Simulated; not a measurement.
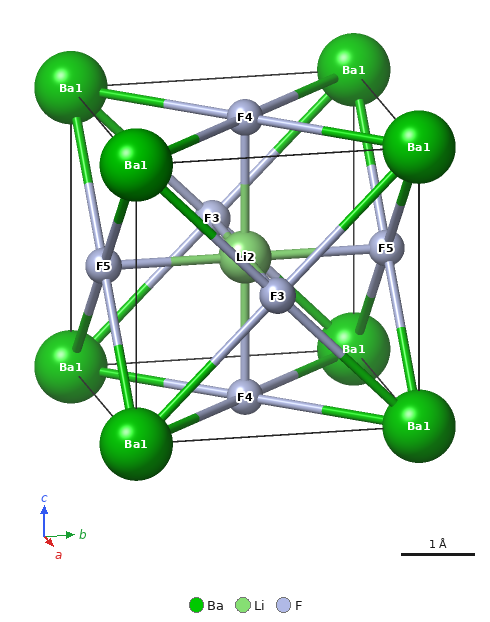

*The starting structure (ball-and-stick view of the cell of the calculation, seen slightly off an axis; atoms are numbered from 1 in the order of the input).*

## Run report: BaLiF3, geometry relaxation (part 1 of 2)

BaLiF3 (Pm-3m, 5 atoms in the cell), computed with DFT PBEsol, scalar-relativistic, plane waves, PAW, no spin polarisation.

The structure derives from a Materials Project entry. Figures and captions count atoms from 1; the log counts them from 0 in places.

## Input file
```yaml
crystal:
  lattice:
    - [3.98858164, 0.0, 0.0]
    - [0.0, 3.98858164, 0.0]
    - [0.0, 0.0, 3.98858164]
  atoms:
    - { symbol: Ba, position: [0.0, 0.0, 0.0] }
    - { symbol: Li, position: [0.5, 0.5, 0.5] }
    - { symbol: F, position: [0.0, 0.5, 0.5] }
    - { symbol: F, position: [0.5, 0.5, 0.0] }
    - { symbol: F, position: [0.5, 0.0, 0.5] }
basis:
  ecutwfc: 420
kpoints:
  mp_grid: { grid: [6, 6, 6] }
hamiltonian:
  xc: pbesol
scf:
  occupations: { method: gaussian, width: 0.02 }
output:
  forces: true
  stress: true
  eigenvalues: true
relax:
  adjacent_minimum: "off"
  f_tol: 0.005
  max_steps: 80
  cell: { stress_tol: 0.05 }
```

Launch command:
```bash
dft run input.yaml --threads 2 --pin off --max-ram 5120MiB --backend cpu --events-out ev --progress --plain --runs-dir out
```

## Log
```
Engine: dft, x86_64-unknown-linux-gnu
Pseudopotentials: kind: paw
Pseudopotential: Ba, paw, valence charge 10, recommended cutoff 420 eV (normal), Ba.paw
Pseudopotential: Li, paw, valence charge 3, recommended cutoff 420 eV (normal), Li.paw
Pseudopotential: F, paw, valence charge 7, recommended cutoff 420 eV (normal), F.paw
Functional definition: PBEsol
  exchange = pbesol_x
  correlation = pbesol_c
Crystal: 5 atoms, lattice volume = 63.453 Å³
Basis set: ecut = 420 eV, 1237 PW (Γ), exchange–correlation on 54×54×54 points (8 copies of the dense FFT grid, shifted against one another)
Bands: 22, of which v1, the nominal top of the filled ones, is band 17 counted from 1 (16 counted from 0)
Symmetry: 48 space group operations
Space group: Pm-3m (ITA 221), of the structure as read, at distance tolerance 4.0e-5 Å
k-points: 20 of 216
Non-local potential: Ba, projectors of the file, l = 0: 3, l = 1: 2, l = 2: 2, l = 3: 2
Non-local potential: Li, projectors of the file, l = 0: 3, l = 1: 2, l = 2: 1
Non-local potential: F, projectors of the file, l = 0: 2, l = 1: 2, l = 2: 1
PAW form: soft (Blöchl's): semilocal exchange-correlation on the pseudo side does not see the compensation charge
PAW frozen core: Ba, regenerated for the run's functional, and the local potential with it (the file was generated under x = pbe(κ = 0.804, μ = 0.2195149727645171), c = pbe(β = 0.06672455060314922))
PAW frozen core: F, regenerated for the run's functional, and the local potential with it (the file was generated under x = pbe(κ = 0.804, μ = 0.2195149727645171), c = pbe(β = 0.06672455060314922))
PAW one-centre angular grid: Ba, 194 points (default); XC on 64 Gauss nodes
PAW one-centre angular grid: Li, 110 points (default); XC on 64 Gauss nodes
PAW one-centre angular grid: F, 110 points (default); XC on 64 Gauss nodes
Initial density: superposition of atomic densities (neutral atoms: chi_scale 0, normalization atom), corrected by the library's trained network
Initial wavefunctions: pseudopotential atomic-orbital guess
Functional: x = pbesol(κ = 0.804, μ = 0.12345679012345678), c = pbesol(β = 0.046)
SCF iter   1: F=—  HF=-8476.186887 eV  |F-HF|=—  |Δ(HF+E_count)|=         —  Δρ=1.46e-2  dr2=8.49e-2  ethr=1.77e-3  ⟨swp⟩=10.1  Hψ=2909  notcnv=0
preconditioner: auto → Resta (q_TF=auto, 2.459 Å⁻¹)  ε∞=3.5  [insulator: Δε(μ)=6.358 eV  Ē_g=16.653 eV  σ=0.020 eV  W_gap=1.00  n_scr=18 (ndim 8)  ℏωp=26.4 eV  f_vac=0.000  D(μ)=0.00/eV (n_scr^D=0)  ε∞_Penn≈3.5]
SCF iter   2: F=—  HF=-8476.160042 eV  |F-HF|=—  |Δ(HF+E_count)|=   2.68e-2  Δρ=2.46e-3  dr2=1.30e-3  ethr=2.50e-4  ⟨swp⟩=2.6  Hψ=977  notcnv=0  defer=19
SCF iter   3: F=—  HF=-8476.159904 eV  |F-HF|=—  |Δ(HF+E_count)|=   1.37e-4  Δρ=9.87e-4  dr2=4.07e-4  ethr=3.83e-6  ⟨swp⟩=2.0  Hψ=820  notcnv=0  defer=20
SCF iter   4: F=—  HF=-8476.159977 eV  |F-HF|=—  |Δ(HF+E_count)|=   7.23e-5  Δρ=2.29e-4  dr2=1.97e-5  ethr=1.20e-6  ⟨swp⟩=3.0  Hψ=741  notcnv=0  defer=20
SCF iter   5: F=—  HF=-8476.160544 eV  |F-HF|=—  |Δ(HF+E_count)|=   5.67e-4  Δρ=2.75e-5  dr2=4.34e-7  ethr=5.78e-8  ⟨swp⟩=2.0  Hψ=754  notcnv=0  defer=20
SCF iter   6: F=-8476.160544 eV  HF=-8476.160544 eV  |F-HF|=2.02e-9  |Δ(HF+E_count)|=   5.97e-7  Δρ=4.82e-6  dr2=1.32e-8  ethr=2.94e-10  ⟨swp⟩=10.0  Hψ=2355  notcnv=0
SCF 1 converged in 6 iterations: F = -8476.160544 eV  dr2 = 1.32e-8
  greatest PAW one-centre occupation: 1.000 electrons in one spin orbital (limit 2), on the Li atom at site 1 (counted from 0), in its partial waves of l = 0
relax step   1: F+E_penalty+E_count = -8476.16054436 eV  Δ(F+E_penalty+E_count) = +0.000e0 eV  max|allowed force component| = 2.716e-29 eV/Å  Δτ_max = 0.0000 Å  P = -1.685 GPa  Ω = 63.453 Å³  (6 SCF iters, dr2 threshold 1.00e-7 eV, accepted)
Crystal: 5 atoms, lattice volume = 62.167 Å³
Basis set: ecut = 420 eV, 1213 PW (Γ), exchange–correlation on 54×54×54 points (8 copies of the dense FFT grid, shifted against one another)
Initial density: handed on by an earlier stage of this run
Initial wavefunctions: those handed on with the density
iter 1 solved again at ethr=3.70e-6 eV; its pass at ethr=3.10e-3 eV (dr2=1.26e-3 eV) is discarded
SCF iter   1: F=—  HF=-8476.172422 eV  |F-HF|=—  |Δ(HF+E_count)|=         —  Δρ=1.17e-3  dr2=1.13e-3  ethr=3.70e-6  ⟨swp⟩=1.9  Hψ=3049  notcnv=0
preconditioner: auto → Resta (q_TF=auto, 2.467 Å⁻¹)  ε∞=3.5  [insulator: Δε(μ)=6.573 eV  Ē_g=16.887 eV  σ=0.020 eV  W_gap=1.00  n_scr=18 (ndim 8)  ℏωp=26.6 eV  f_vac=0.000  D(μ)=0.00/eV (n_scr^D=0)  ε∞_Penn≈3.5]
SCF iter   2: F=—  HF=-8476.172099 eV  |F-HF|=—  |Δ(HF+E_count)|=   3.23e-4  Δρ=7.37e-4  dr2=2.25e-4  ethr=3.33e-6  ⟨swp⟩=2.0  Hψ=680  notcnv=0
SCF iter   3: F=—  HF=-8476.172584 eV  |F-HF|=—  |Δ(HF+E_count)|=   4.85e-4  Δρ=2.38e-4  dr2=5.78e-5  ethr=6.63e-7  ⟨swp⟩=2.0  Hψ=781  notcnv=0
SCF iter   4: F=—  HF=-8476.172566 eV  |F-HF|=—  |Δ(HF+E_count)|=   1.79e-5  Δρ=6.50e-5  dr2=1.75e-6  ethr=1.70e-7  ⟨swp⟩=2.2  Hψ=685  notcnv=0
SCF iter   5: F=-8476.172566 eV  HF=-8476.172566 eV  |F-HF|=8.82e-9  |Δ(HF+E_count)|=   1.64e-7  Δρ=6.74e-6  dr2=4.18e-8  ethr=1.47e-9  ⟨swp⟩=6.8  Hψ=2177  notcnv=0
SCF 2 converged in 5 iterations: F = -8476.172566 eV  dr2 = 4.18e-8
relax step   2: F+E_penalty+E_count = -8476.17256626 eV  Δ(F+E_penalty+E_count) = -1.202e-2 eV  max|allowed force component| = 6.708e-30 eV/Å  Δτ_max = 0.0000 Å  P = -0.025 GPa  Ω = 62.167 Å³  energy of the carried Pulay correction = +5.053e-3 eV  (5 SCF iters, dr2 threshold 5.00e-7 eV, accepted)
Initial wavefunctions: pseudopotential atomic-orbital guess (no wavefunctions were taken with the density)
iter 1 solved again at ethr=1.00e-6 eV; its pass at ethr=3.10e-3 eV (dr2=3.41e-4 eV) is discarded
SCF iter   1: F=—  HF=-8476.167791 eV  |F-HF|=—  |Δ(HF+E_count)|=         —  Δρ=2.08e-4  dr2=4.04e-6  ethr=1.00e-6  ⟨swp⟩=2.3  Hψ=3852  notcnv=0
preconditioner: auto → Resta (q_TF=auto, 2.467 Å⁻¹)  ε∞=3.5  [insulator: Δε(μ)=6.613 eV  Ē_g=16.910 eV  σ=0.020 eV  W_gap=1.00  n_scr=18 (ndim 8)  ℏωp=26.6 eV  f_vac=0.000  D(μ)=0.00/eV (n_scr^D=0)  ε∞_Penn≈3.5]
SCF iter   2: F=—  HF=-8476.168350 eV  |F-HF|=—  |Δ(HF+E_count)|=   5.59e-4  Δρ=8.90e-5  dr2=1.31e-6  ethr=1.19e-8  ⟨swp⟩=2.0  Hψ=781  notcnv=0
SCF iter   3: F=—  HF=-8476.168351 eV  |F-HF|=—  |Δ(HF+E_count)|=   8.94e-7  Δρ=4.38e-5  dr2=1.72e-7  ethr=3.85e-9  ⟨swp⟩=2.5  Hψ=636  notcnv=0
SCF iter   4: F=—  HF=-8476.168351 eV  |F-HF|=—  |Δ(HF+E_count)|=   1.75e-7  Δρ=2.15e-6  dr2=2.45e-9  ethr=5.05e-10  ⟨swp⟩=2.1  Hψ=703  notcnv=0
SCF iter   5: F=—  HF=-8476.168351 eV  |F-HF|=—  |Δ(HF+E_count)|=  9.09e-11  Δρ=4.78e-7  dr2=2.31e-10  ethr=7.20e-12  ⟨swp⟩=2.0  Hψ=780  notcnv=0
SCF iter   6: F=-8476.168351 eV  HF=-8476.168351 eV  |F-HF|=1.09e-11  |Δ(HF+E_count)|=  5.46e-11  Δρ=2.36e-7  dr2=2.73e-11  ethr=1.00e-12  ⟨swp⟩=5.0  Hψ=1615  notcnv=0
SCF 3 converged in 6 iterations: F = -8476.168351 eV  dr2 = 2.73e-11
relax step   3: F+E_penalty+E_count = -8476.16835069 eV  Δ(F+E_penalty+E_count) = +4.216e-3 eV  max|allowed force component| = 7.228e-30 eV/Å  Δτ_max = 0.0000 Å  P = -0.176 GPa  Ω = 62.167 Å³  stress off target by 1.76e-1 GPa  SCF on the basis re-selected at this cell (its energy is not comparable with the rows above)  (6 SCF iters)
basis re-selected at this cell: Δ(F+E_penalty+E_count) = +4.216e-3 eV, ΔP = -0.151 GPa vs the last step (what re-selecting the basis moved, of the pressure what is left beyond the Pulay correction that the steps carried, after the strain that the cell walked since its last selection, with what the two solves' SCF thresholds leave and, on support functions, any second-order correction that the steps lacked; it is no measure of the basis error at this ecutwfc). This SCF's stress stands 1.76e-1 GPa from its target on what of the cell is left free (relax.cell.stress_tol is 5.00e-2 GPa) and its largest allowed force component is 7.23e-30 eV/Å (relax.f_tol is 5.00e-3 eV/Å): not within both, so this SCF does not close the relaxation
Crystal: 5 atoms, lattice volume = 62.034 Å³
iter 1 solved again at ethr=3.29e-8 eV; its pass at ethr=3.10e-3 eV (dr2=1.12e-5 eV) is discarded
SCF iter   1: F=—  HF=-8476.168393 eV  |F-HF|=—  |Δ(HF+E_count)|=         —  Δρ=1.25e-4  dr2=1.29e-5  ethr=3.29e-8  ⟨swp⟩=2.0  Hψ=2795  notcnv=0
preconditioner: auto → Resta (q_TF=auto, 2.468 Å⁻¹)  ε∞=3.5  [insulator: Δε(μ)=6.612 eV  Ē_g=16.922 eV  σ=0.020 eV  W_gap=1.00  n_scr=18 (ndim 8)  ℏωp=26.7 eV  f_vac=0.000  D(μ)=0.00/eV (n_scr^D=0)  ε∞_Penn≈3.5]
SCF iter   2: F=—  HF=-8476.168946 eV  |F-HF|=—  |Δ(HF+E_count)|=   5.53e-4  Δρ=8.49e-5  dr2=2.65e-6  ethr=3.29e-8  ⟨swp⟩=2.0  Hψ=780  notcnv=0
SCF iter   3: F=—  HF=-8476.168945 eV  |F-HF|=—  |Δ(HF+E_count)|=   7.49e-7  Δρ=3.01e-5  dr2=8.11e-7  ethr=7.78e-9  ⟨swp⟩=2.0  Hψ=740  notcnv=0
SCF iter   4: F=-8476.168945 eV  HF=-8476.168945 eV  |F-HF|=9.48e-10  |Δ(HF+E_count)|=   2.68e-7  Δρ=6.65e-6  dr2=1.63e-8  ethr=2.28e-10  ⟨swp⟩=4.0  Hψ=2003  notcnv=0
SCF 4 converged in 4 iterations: F = -8476.168945 eV  dr2 = 1.63e-8
relax step   4: F+E_penalty+E_count = -8476.16894508 eV  Δ(F+E_penalty+E_count) = -5.944e-4 eV  max|allowed force component| = 5.943e-30 eV/Å  Δτ_max = 0.0000 Å  P = +0.001 GPa  Ω = 62.034 Å³  energy of the carried Pulay correction = +5.210e-4 eV  (4 SCF iters, dr2 threshold 7.76e-8 eV, accepted)
iter 1 solved again at ethr=1.12e-6 eV; its pass at ethr=3.10e-3 eV (dr2=3.81e-4 eV) is discarded
SCF iter   1: F=—  HF=-8476.167958 eV  |F-HF|=—  |Δ(HF+E_count)|=         —  Δρ=3.14e-5  dr2=1.47e-7  ethr=1.12e-6  ⟨swp⟩=2.2  Hψ=3846  notcnv=0
eigensolver tolerance schedule: the retry pair's looser diagonalisation over-reported the residual by 2596.81 of it (diagonalisation noise at 15.70 of the residual, at the tolerance the schedule requests for it); recorded, not acted on — ethr = c·dr2/N_el stays at c = 1.0e-1
preconditioner: auto → Resta (q_TF=auto, 2.468 Å⁻¹)  ε∞=3.5  [insulator: Δε(μ)=6.617 eV  Ē_g=16.924 eV  σ=0.020 eV  W_gap=1.00  n_scr=18 (ndim 8)  ℏωp=26.7 eV  f_vac=0.000  D(μ)=0.00/eV (n_scr^D=0)  ε∞_Penn≈3.5]
SCF iter   2: F=—  HF=-8476.168515 eV  |F-HF|=—  |Δ(HF+E_count)|=   5.57e-4  Δρ=1.59e-5  dr2=9.85e-8  ethr=4.32e-10  ⟨swp⟩=3.0  Hψ=1000  notcnv=0
SCF iter   3: F=—  HF=-8476.168515 eV  |F-HF|=—  |Δ(HF+E_count)|=   1.15e-8  Δρ=8.80e-6  dr2=2.25e-8  ethr=2.90e-10  ⟨swp⟩=2.6  Hψ=687  notcnv=0
SCF iter   4: F=—  HF=-8476.168515 eV  |F-HF|=—  |Δ(HF+E_count)|=   3.56e-9  Δρ=1.56e-6  dr2=7.33e-10  ethr=6.62e-11  ⟨swp⟩=2.0  Hψ=741  notcnv=0
SCF iter   5: F=—  HF=-8476.168515 eV  |F-HF|=—  |Δ(HF+E_count)|=  1.06e-10  Δρ=6.57e-7  dr2=1.18e-10  ethr=2.16e-12  ⟨swp⟩=2.9  Hψ=751  notcnv=0
SCF iter   6: F=-8476.168515 eV  HF=-8476.168515 eV  |F-HF|=3.64e-12  |Δ(HF+E_count)|=  1.18e-10  Δρ=6.06e-8  dr2=1.42e-12  ethr=1.00e-12  ⟨swp⟩=4.9  Hψ=1639  notcnv=0
SCF 5 converged in 6 iterations: F = -8476.168515 eV  dr2 = 1.42e-12
relax step   5: F+E_penalty+E_count = -8476.16851539 eV  Δ(F+E_penalty+E_count) = +4.297e-4 eV  max|allowed force component| = 8.051e-30 eV/Å  Δτ_max = 0.0000 Å  P = -0.009 GPa  Ω = 62.034 Å³  stress off target by 8.92e-3 GPa  SCF on the basis re-selected at this cell (its energy is not comparable with the rows above)  (6 SCF iters)
```

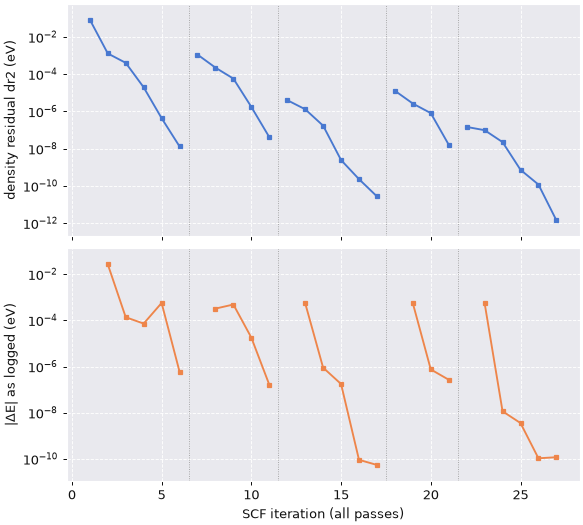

*Convergence of the self-consistent field: density residual dr2 and size of the energy change against the SCF iteration. The dotted lines part the SCF passes of the relaxation: geometry steps, rejected trials and re-solves on a re-selected basis.*

The 5 passes take 4 to 6 iterations each, 27 in all.

The PBEsol cell relaxation behind this (5 atoms in its input) took 13 s of wall time on 2 threads of Intel Xeon at 2.5 GHz (Skylake/Cascade Lake), with a peak memory of 0.38 GiB. The host was shared, so the time is rough. The program was a development build.
